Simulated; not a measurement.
**Hyperfine shifts in Li2FeP2O7 from spin-polarised DFT**

Wanted: contact shifts and dipolar anisotropies of 7Li, 31P and 17O in paramagnetic Li2FeP2O7 at 320 K.

Program: an electronic-structure code. Level of theory: DFT, PBEsol+U, plane-wave PAW, default files (PAW set soft_2), collinear spin, scalar-relativistic. Results are calculated unless marked as measured.

**1. The starting structure**

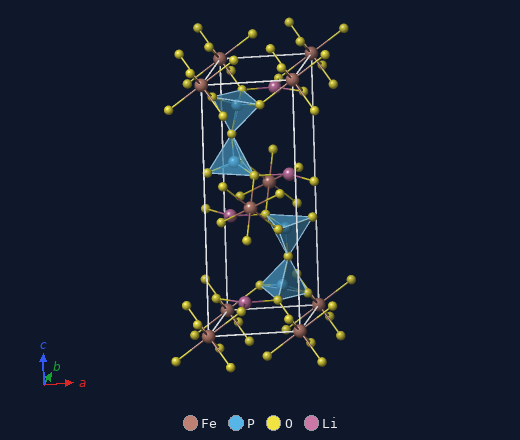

Start, viewed slightly off an axis; iron pink, phosphorus blue, oxygen yellow, lithium pink. Some periodic images of atoms are drawn too.

The cell is a computed entry of the Materials Project; it need not be the form that is stable at ambient conditions. The atoms were relaxed beforehand at this level of theory at fixed cell, with all moments parallel.

**2. The ferromagnetic state**

With all Fe moments parallel, the spin density at each nucleus is that of the fully magnetised paramagnet. A Hubbard U holds the open shell closer to the ion than the plain functional does, which changes how much spin reaches the ligands.

The input, input.yaml:

```yaml
crystal:
  lattice:
    - [5.0409651206, 0.0, 0.0]
    - [2.5191009897, 4.4780466179, 0.0]
    - [0.023896183, 2.6662413163, 12.9574888776]
  atoms:
    - { symbol: Fe, position: [0.0, 0.0, 0.0], spin: 4.0 }
    - { symbol: Fe, position: [0.5, 0.0, 0.5], spin: 4.0 }
    - { symbol: P, position: [0.2111834995, 0.5857166481, 0.6286343083] }
    - { symbol: P, position: [0.2978862601, 0.4139334373, 0.8716615275] }
    - { symbol: P, position: [0.7021137399, 0.5860665627, 0.1283384725] }
    - { symbol: P, position: [0.7888165005, 0.4142833519, 0.3713656917] }
    - { symbol: O, position: [0.6093855814, 0.1215490622, 0.8964406894] }
    - { symbol: O, position: [0.0389902619, 0.3650649411, 0.9140300642] }
    - { symbol: O, position: [0.5165143772, 0.6859763154, 0.4031463634] }
    - { symbol: O, position: [0.211173549, 0.4995867961, 0.7502068034] }
    - { symbol: O, position: [0.9035879268, 0.6341949674, 0.5867607395] }
    - { symbol: O, position: [0.2300738149, 0.8784255955, 0.6035442838] }
    - { symbol: O, position: [0.7015630991, 0.314162402, 0.0967830963] }
    - { symbol: O, position: [0.2984369009, 0.685837598, 0.9032169037] }
    - { symbol: O, position: [0.7699261851, 0.1215744045, 0.3964557162] }
    - { symbol: O, position: [0.0964120732, 0.3658050326, 0.4132392605] }
    - { symbol: O, position: [0.788826451, 0.5004132039, 0.2497931966] }
    - { symbol: O, position: [0.4834856228, 0.3140236846, 0.5968536366] }
    - { symbol: O, position: [0.9610097381, 0.6349350589, 0.0859699358] }
    - { symbol: O, position: [0.3906144186, 0.8784509378, 0.1035593106] }
    - { symbol: Li, position: [0.1211852544, 0.7310595942, 0.401436532] }
    - { symbol: Li, position: [0.3512307541, 0.2692596447, 0.0985039041] }
    - { symbol: Li, position: [0.6487692459, 0.7307403553, 0.9014960959] }
    - { symbol: Li, position: [0.8788147456, 0.2689404058, 0.598563468] }
magnetization:
  spin_polarized: true
kpoints:
  mp_grid: { grid: [6, 6, 2] }
scf:
  lower_state_search: "off"
  occupations: { method: fermi_dirac, width: 0.02 }
hamiltonian:
  xc: pbesol
  hubbard: [{ species: Fe, l: d, u_eff: 4 }]
output:
  efg:
    contact_densities: true
    quadrupole_moments_barn: { O: -0.02558, Li: -0.0401 }
  forces: false
  write_density: true
  write_potential: true
  elf: true
  volumetric_format: npy
```

On the command line:

```console
> dft run input.yaml --threads 4 --pin off --max-ram 16384MiB --backend cpu --events-out ev --progress --plain --runs-dir out
```

Numbers of over 12 decimals in the logs are rounded to 6 here.

Output:

```text
[a pick of lines, long numbers rounded; other set-up, energy and force rows are left out]
Functional definition: PBEsol
Crystal: 24 atoms, lattice volume = 292.498 Å³
Basis set: ecut = 420 eV, 5759 PW (Γ)
Symmetry: 2 space group operations
Magnetic group: BNS 2.4 (UNI 4), of the structure as read, at distance tolerance 6.6e-5 Å
k-points: 40 of 72
Functional: x = pbesol(κ = 0.804, μ = 0.123457), c = pbesol(β = 0.046)
SCF iter   1: F=—  HF=-20570.286648 eV  |F-HF|=—  |Δ(HF+E_count)|=         —  Δρ=3.03e-1 (↑9.48e-2 ↓3.03e-1)  dr2=5.82e2  dr2_m=3.84e1  M=0.000 μB ∫|m|=0.596 μB  β_m=0.30  ethr=3.10e-3  ⟨swp⟩=7.0  Hψ=38092  notcnv=0  defer=284
preconditioner: auto → Resta (q_TF=auto, 2.435 Å⁻¹)  ε∞=3.3  [insulator: Δε(μ)=0.558 eV  Ē_g=15.827 eV  σ=0.020 eV  W_gap=1.00  n_scr=58 (ndim 8)  ℏωp=24.2 eV  f_vac=0.111  D(μ)=0.00/eV (n_scr^D=0)  ε∞_Penn≈3.3]
SCF iter   2: F=—  HF=-20558.675981 eV  |F-HF|=—  |Δ(HF+E_count)|=    1.16e1  Δρ=1.19e-1 (↑1.07e-1 ↓1.19e-1)  dr2=1.24e2  dr2_m=4.66e-1  M=9.809 μB ∫|m|=9.899 μB  β_m=0.30  ethr=3.10e-3  ⟨swp⟩=7.6  Hψ=25901  notcnv=0  defer=1451
preconditioner: auto → Kerker (q_TF=auto, 2.435 Å⁻¹)  [metal: Δε(μ)=0.011 eV  Ē_g=12.707 eV  σ=0.020 eV  W_gap=0.14  n_scr=58 (ndim 8)  ℏωp=21.3 eV  f_vac=0.113  D(μ)=3.95/eV (n_scr^D=22)]
SCF iter   3: F=—  HF=-20535.711211 eV  |F-HF|=—  |Δ(HF+E_count)|=    2.30e1  Δρ=4.92e-2 (↑4.24e-2 ↓4.92e-2)  dr2=1.77e1  dr2_m=2.69e-1  M=8.255 μB ∫|m|=8.275 μB  β_m=0.30  ethr=3.10e-3  ⟨swp⟩=5.3  Hψ=18321  notcnv=0  defer=1506
SCF iter   4: F=—  HF=-20533.338517 eV  |F-HF|=—  |Δ(HF+E_count)|=    2.37e0  Δρ=3.41e-2 (↑2.53e-2 ↓3.41e-2)  dr2=5.18e0  dr2_m=6.61e-1  M=8.000 μB ∫|m|=8.010 μB  β_m=0.30  ethr=3.10e-3  ⟨swp⟩=4.0  Hψ=17408  notcnv=0  defer=1619
SCF iter   5: F=—  HF=-20533.507475 eV  |F-HF|=—  |Δ(HF+E_count)|=   1.69e-1  Δρ=2.29e-2 (↑1.22e-2 ↓2.29e-2)  dr2=1.80e0  dr2_m=3.73e-1  M=8.000 μB ∫|m|=8.023 μB  β_m=0.50  ethr=3.10e-3  ⟨swp⟩=2.6  Hψ=14023  notcnv=0  defer=1646
SCF iter   6: F=—  HF=-20534.548552 eV  |F-HF|=—  |Δ(HF+E_count)|=    1.04e0  Δρ=7.71e-3 (↑5.12e-3 ↓7.71e-3)  dr2=6.44e-1  dr2_m=3.47e-2  M=8.000 μB ∫|m|=8.031 μB  β_m=0.57  ethr=1.21e-3  ⟨swp⟩=3.0  Hψ=11362  notcnv=0  defer=1626
SCF iter   7: F=—  HF=-20534.599701 eV  |F-HF|=—  |Δ(HF+E_count)|=   5.11e-2  Δρ=2.45e-3 (↑2.45e-3 ↓2.32e-3)  dr2=2.95e-1  dr2_m=1.28e-3  M=8.000 μB ∫|m|=8.035 μB  β_m=0.67  ethr=4.35e-4  ⟨swp⟩=3.0  Hψ=13680  notcnv=0  defer=1623
SCF iter   8: F=—  HF=-20534.591398 eV  |F-HF|=—  |Δ(HF+E_count)|=   8.30e-3  Δρ=1.75e-3 (↑1.64e-3 ↓1.75e-3)  dr2=1.72e-1  dr2_m=3.64e-4  M=8.000 μB ∫|m|=8.036 μB  β_m=0.84  ethr=1.99e-4  ⟨swp⟩=2.8  Hψ=8423  notcnv=0  defer=1622
SCF iter   9: F=—  HF=-20534.601954 eV  |F-HF|=—  |Δ(HF+E_count)|=   1.06e-2  Δρ=1.29e-3 (↑1.29e-3 ↓1.18e-3)  dr2=3.47e-2  dr2_m=1.19e-4  M=8.000 μB ∫|m|=8.035 μB  β_m=0.86  ethr=1.16e-4  ⟨swp⟩=3.8  Hψ=10693  notcnv=0  defer=1622
SCF iter  10: F=—  HF=-20534.609511 eV  |F-HF|=—  |Δ(HF+E_count)|=   7.56e-3  Δρ=8.44e-4 (↑8.44e-4 ↓7.35e-4)  dr2=9.42e-3  dr2_m=1.15e-4  M=8.000 μB ∫|m|=8.035 μB  β_m=0.82  ethr=2.35e-5  ⟨swp⟩=4.0  Hψ=14013  notcnv=0  defer=1622
[...]
SCF iter  20: F=—  HF=-20534.613550 eV  |F-HF|=—  |Δ(HF+E_count)|=   9.28e-6  Δρ=1.86e-5 (↑7.82e-6 ↓1.86e-5)  dr2=1.47e-6  dr2_m=2.13e-7  M=8.000 μB ∫|m|=8.035 μB  β_m=0.99  ethr=3.34e-9  ⟨swp⟩=2.5  Hψ=12704  notcnv=0  defer=1621
SCF iter  21: F=—  HF=-20534.613552 eV  |F-HF|=—  |Δ(HF+E_count)|=   1.66e-6  Δρ=1.51e-5 (↑4.54e-6 ↓1.51e-5)  dr2=1.06e-6  dr2_m=1.36e-7  M=8.000 μB ∫|m|=8.035 μB  β_m=0.99  ethr=9.93e-10  ⟨swp⟩=2.5  Hψ=12691  notcnv=0  defer=1621
SCF iter  22: F=—  HF=-20534.613554 eV  |F-HF|=—  |Δ(HF+E_count)|=   2.42e-6  Δρ=1.45e-5 (↑9.68e-6 ↓1.45e-5)  dr2=1.11e-6  dr2_m=1.01e-7  M=8.000 μB ∫|m|=8.035 μB  β_m=1.00  ethr=7.19e-10  ⟨swp⟩=2.6  Hψ=12705  notcnv=0  defer=1621
SCF iter  23: F=—  HF=-20534.613557 eV  |F-HF|=—  |Δ(HF+E_count)|=   2.16e-6  Δρ=1.28e-5 (↑5.76e-6 ↓1.28e-5)  dr2=6.14e-7  dr2_m=8.93e-8  M=8.000 μB ∫|m|=8.035 μB  β_m=1.00  ethr=7.19e-10  ⟨swp⟩=2.7  Hψ=12984  notcnv=0  defer=1621
SCF iter  24: F=—  HF=-20534.613558 eV  |F-HF|=—  |Δ(HF+E_count)|=   1.18e-6  Δρ=1.13e-5 (↑3.21e-6 ↓1.13e-5)  dr2=2.91e-7  dr2_m=8.05e-8  M=8.000 μB ∫|m|=8.035 μB  β_m=1.00  ethr=4.15e-10  ⟨swp⟩=2.1  Hψ=12757  notcnv=0  defer=1621
SCF iter  25: F=—  HF=-20534.613560 eV  |F-HF|=—  |Δ(HF+E_count)|=   1.88e-6  Δρ=1.12e-5 (↑4.17e-6 ↓1.12e-5)  dr2=2.24e-7  dr2_m=7.66e-8  M=8.000 μB ∫|m|=8.035 μB  β_m=1.00  ethr=1.97e-10  ⟨swp⟩=3.0  Hψ=13474  notcnv=0  defer=1621
SCF iter  26: F=—  HF=-20534.613560 eV  |F-HF|=—  |Δ(HF+E_count)|=   8.65e-7  Δρ=1.01e-5 (↑3.21e-6 ↓1.01e-5)  dr2=1.53e-7  dr2_m=6.40e-8  M=8.000 μB ∫|m|=8.035 μB  β_m=1.00  ethr=1.51e-10  ⟨swp⟩=2.8  Hψ=12825  notcnv=0  defer=1621
SCF iter  27: F=—  HF=-20534.613563 eV  |F-HF|=—  |Δ(HF+E_count)|=   3.03e-6  Δρ=8.32e-6 (↑1.79e-6 ↓8.32e-6)  dr2=9.04e-8  dr2_m=4.45e-8  M=8.000 μB ∫|m|=8.035 μB  β_m=1.00  ethr=6.76e-11  ⟨swp⟩=15.4  Hψ=55327  notcnv=0
SCF iter  28: F=—  HF=-20534.613565 eV  |F-HF|=—  |Δ(HF+E_count)|=   1.36e-6  Δρ=7.18e-6 (↑1.81e-6 ↓7.18e-6)  dr2=8.91e-8  dr2_m=3.25e-8  M=8.000 μB ∫|m|=8.035 μB  β_m=1.00  ethr=6.11e-11  ⟨swp⟩=4.7  Hψ=26457  notcnv=0
[...]
atom   6  P  V_zz =    +5.261171   η = 0.1396   by run symmetry: allowed
            electrostatic potential = -1487.624760 V   contact ρ = 15949.543045 e/Å³   contact ρ_s (e/Å³): all electrons +0.236732, valence +0.232409
  atom   7  O  V_zz =    +8.896811   η = 0.2625   by run symmetry: allowed   C_q = -5.5029 MHz
            electrostatic potential = -618.982953 V   contact ρ = 2142.404004 e/Å³   contact ρ_s (e/Å³): all electrons +0.422566, valence +0.450117
  atom   8  O  V_zz =    +9.208801   η = 0.3488   by run symmetry: allowed   C_q = -5.6958 MHz
            electrostatic potential = -619.027597 V   contact ρ = 2142.170582 e/Å³   contact ρ_s (e/Å³): all electrons +0.432997, valence +0.461902
  atom   9  O  V_zz =    +8.962964   η = 0.3053   by run symmetry: allowed   C_q = -5.5438 MHz
            electrostatic potential = -619.081175 V   contact ρ = 2142.444481 e/Å³   contact ρ_s (e/Å³): all electrons +0.414755, valence +0.439746
  atom  10  O  V_zz =   +15.015170   η = 0.0427   by run symmetry: allowed   C_q = -9.2872 MHz
            electrostatic potential = -617.781628 V   contact ρ = 2139.536637 e/Å³   contact ρ_s (e/Å³): all electrons +0.111383, valence +0.120194
  atom  11  O  V_zz =    +9.196658   η = 0.3456   by run symmetry: allowed   C_q = -5.6883 MHz
            electrostatic potential = -619.023929 V   contact ρ = 2142.183221 e/Å³   contact ρ_s (e/Å³): all electrons +0.430590, valence +0.459073
  atom  12  O  V_zz =    +8.905717   η = 0.2651   by run symmetry: allowed   C_q = -5.5084 MHz
            electrostatic potential = -618.973259 V   contact ρ = 2142.393801 e/Å³   contact ρ_s (e/Å³): all electrons +0.419701, valence +0.447378
  atom  13  O  V_zz =    +8.962836   η = 0.3048   by run symmetry: allowed   C_q = -5.5437 MHz
            electrostatic potential = -619.085158 V   contact ρ = 2142.449153 e/Å³   contact ρ_s (e/Å³): all electrons +0.417411, valence +0.442399
  atom  14  O  V_zz =    +8.962836   η = 0.3048   by run symmetry: allowed   C_q = -5.5437 MHz
            electrostatic potential = -619.085158 V   contact ρ = 2142.449153 e/Å³   contact ρ_s (e/Å³): all electrons +0.417411, valence +0.442399
  atom  15  O  V_zz =    +8.905717   η = 0.2651   by run symmetry: allowed   C_q = -5.5084 MHz
            electrostatic potential = -618.973259 V   contact ρ = 2142.393801 e/Å³   contact ρ_s (e/Å³): all electrons +0.419701, valence +0.447378
  atom  16  O  V_zz =    +9.196658   η = 0.3456   by run symmetry: allowed   C_q = -5.6883 MHz
            electrostatic potential = -619.023929 V   contact ρ = 2142.183221 e/Å³   contact ρ_s (e/Å³): all electrons +0.430590, valence +0.459073
  atom  17  O  V_zz =   +15.015170   η = 0.0427   by run symmetry: allowed   C_q = -9.2872 MHz
            electrostatic potential = -617.781628 V   contact ρ = 2139.536637 e/Å³   contact ρ_s (e/Å³): all electrons +0.111383, valence +0.120194
  atom  18  O  V_zz =    +8.962964   η = 0.3053   by run symmetry: allowed   C_q = -5.5438 MHz
            electrostatic potential = -619.081175 V   contact ρ = 2142.444481 e/Å³   contact ρ_s (e/Å³): all electrons +0.414755, valence +0.439746
  atom  19  O  V_zz =    +9.208801   η = 0.3488   by run symmetry: allowed   C_q = -5.6958 MHz
            electrostatic potential = -619.027597 V   contact ρ = 2142.170582 e/Å³   contact ρ_s (e/Å³): all electrons +0.432997, valence +0.461902
  atom  20  O  V_zz =    +8.896811   η = 0.2625   by run symmetry: allowed   C_q = -5.5029 MHz
            electrostatic potential = -618.982953 V   contact ρ = 2142.404004 e/Å³   contact ρ_s (e/Å³): all electrons +0.422566, valence +0.450117
  atom  21  Li V_zz =    +0.339688   η = 0.0930   by run symmetry: allowed   C_q = -0.3294 MHz
            electrostatic potential = -167.336227 V   contact ρ = 93.059491 e/Å³   contact ρ_s (e/Å³): all electrons +0.002176, valence +0.002162
  atom  22  Li V_zz =    +0.339647   η = 0.0990   by run symmetry: allowed   C_q = -0.3293 MHz
            electrostatic potential = -167.336492 V   contact ρ = 93.058715 e/Å³   contact ρ_s (e/Å³): all electrons +0.002254, valence +0.002239
  atom  23  Li V_zz =    +0.339647   η = 0.0990   by run symmetry: allowed   C_q = -0.3293 MHz
            electrostatic potential = -167.336492 V   contact ρ = 93.058715 e/Å³   contact ρ_s (e/Å³): all electrons +0.002254, valence +0.002239
  atom  24  Li V_zz =    +0.339688   η = 0.0930   by run symmetry: allowed   C_q = -0.3294 MHz
            electrostatic potential = -167.336227 V   contact ρ = 93.059491 e/Å³   contact ρ_s (e/Å³): all electrons +0.002176, valence +0.002162
--- Band table (eV; the first three rows and the last of 80) ---
  k-point 0 ↑: bands = ["-83.6154", "-83.5947", "-50.8908", "-50.8698", "-49.2466", "-49.2274", "-49.2207", "-49.1998", "-38.8054", "-38.8052", "-38.8045", "-38.8043", "-17.6973", "-17.6191", "-16.5751", "-16.3311", "-15.1980", "-14.9905", "-14.3078", "-14.2905", "-14.2433", "-14.2214", "-14.2014", "-14.1969", "-14.1501", "-14.1431", "-7.1467", "-6.8559", "-3.9263", "-3.5204", "-2.9514", "-2.8511", "-2.7272", "-2.606 [...]
  k-point 1 ↑: bands = ["-83.6154", "-83.5947", "-50.8908", "-50.8698", "-49.2466", "-49.2274", "-49.2207", "-49.1998", "-38.8054", "-38.8052", "-38.8045", "-38.8043", "-17.6610", "-17.6604", "-16.4590", "-16.4572", "-15.0879", "-15.0858", "-14.2996", "-14.2987", "-14.2383", "-14.2354", "-14.1950", "-14.1917", "-14.1490", "-14.1473", "-7.0090", "-7.0074", "-3.7233", "-3.7224", "-2.8923", "-2.8920", "-2.6589", "-2.657 [...]
  k-point 2 ↑: bands = ["-83.6154", "-83.5947", "-50.8908", "-50.8698", "-49.2466", "-49.2274", "-49.2207", "-49.1998", "-38.8053", "-38.8052", "-38.8046", "-38.8044", "-17.6841", "-17.6197", "-16.5408", "-16.3384", "-15.1724", "-15.0003", "-14.3120", "-14.2951", "-14.2529", "-14.2426", "-14.2116", "-14.2016", "-14.1839", "-14.1716", "-7.1054", "-6.8835", "-3.8289", "-3.6251", "-2.9312", "-2.9272", "-2.6317", "-2.589 [...]
  k-point 39 ↓: bands = ["-79.3623", "-79.3423", "-46.0451", "-46.0252", "-45.4252", "-45.4116", "-45.4068", "-45.3914", "-38.8045", "-38.8042", "-38.8042", "-38.8041", "-17.6098", "-17.5935", "-16.3600", "-16.3084", "-15.0320", "-14.9914", "-14.4015", "-14.3330", "-14.2882", "-14.2366", "-14.1990", "-14.1605", "-14.1457", "-14.1111", "-6.9158", "-6.8688", "-3.4171", "-3.3392", "-2.7733", "-2.5891", "-2.4020", "-2.23 [...]
Occupation matrices written to <dir>
[key lines of the parts left out:]
SCF converged after 29 iterations
Magnetization: 8.0000 μB (78.0000 up, 70.0000 down)
Free energy (F): -20534.613566 eV
Fermi energy:    6.172572 eV
```

It took 2.6 min on 4 threads of Arm Neoverse V1, shared host; peak memory 2.4 GiB; 9.9 min of CPU time.

The cell holds 8.00 μB on 2 Fe, so S = 2.00. The contact field is B = (2μ₀/3) μB ρ_s, 7.769 T for 1 e/Å³, and A_iso = γB/(2πS) sums over all ions. The valence part leaves out the polarisation of the shells that the files keep in the core (H has none; for Li and Na most or all inner electrons count as valence):

| site | atom | atoms in cell | links to Fe | field (T) | valence part (T) | A_iso (MHz) |
| --- | --- | --- | --- | --- | --- | --- |
| Li(1) | 21 | 2 | 3 Fe through links of 101 to 108° (3) | 0.0169 | 0.0168 | 0.140 |
| Li(2) | 22 | 2 | 3 Fe through links of 101 to 108° (3) | 0.0175 | 0.0174 | 0.145 |
| P(1) | 3 | 2 | 3 Fe through links of 131 to 136° (3) | 1.84 | 1.81 | 15.9 |
| P(2) | 4 | 2 | 3 Fe through links of 131 to 137° (3) | 1.86 | 1.82 | 16.0 |
| O(1) | 7 | 2 | bonded to 1 Fe at 2.16 Å | 3.28 | 3.50 | -9.48 |
| O(2) | 8 | 2 | bonded to 1 Fe at 2.11 Å | 3.36 | 3.59 | -9.71 |
| O(3) | 9 | 2 | bonded to 1 Fe at 2.20 Å | 3.22 | 3.42 | -9.30 |
| O(4) | 10 | 2 | no Fe within 3.2 Å | 0.865 | 0.934 | -2.50 |
| O(5) | 11 | 2 | bonded to 1 Fe at 2.12 Å | 3.35 | 3.57 | -9.66 |
| O(6) | 12 | 2 | bonded to 1 Fe at 2.15 Å | 3.26 | 3.48 | -9.41 |
| O(7) | 13 | 2 | bonded to 1 Fe at 2.20 Å | 3.24 | 3.44 | -9.36 |

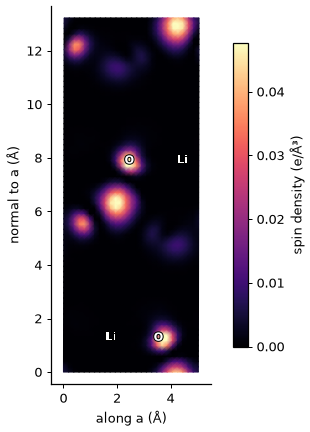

Spin density in the ac plane at fractional y = 0.269, with atoms of O and Li within 0.2 Å of it.

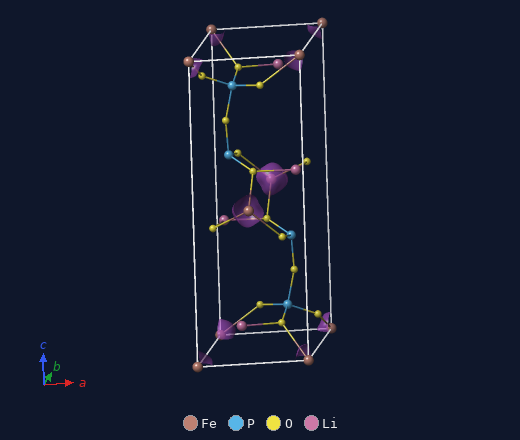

Surface of spin density = 0.69 e/Å³, which holds about 70 % of the integral of its size. Bonds to atoms that aren't drawn are left out.

(Part 1 of 2 ends here.)

[Logs are printed without paths, hosts, clocks, repeated set-up lines and the standing remarks that a program may print on its own settings, such as how far it seeks lower states.]

[Hosts, paths, dates, database ids (printed as entryN), source tags and the programs' standing remarks are cut or masked in the printed files.]
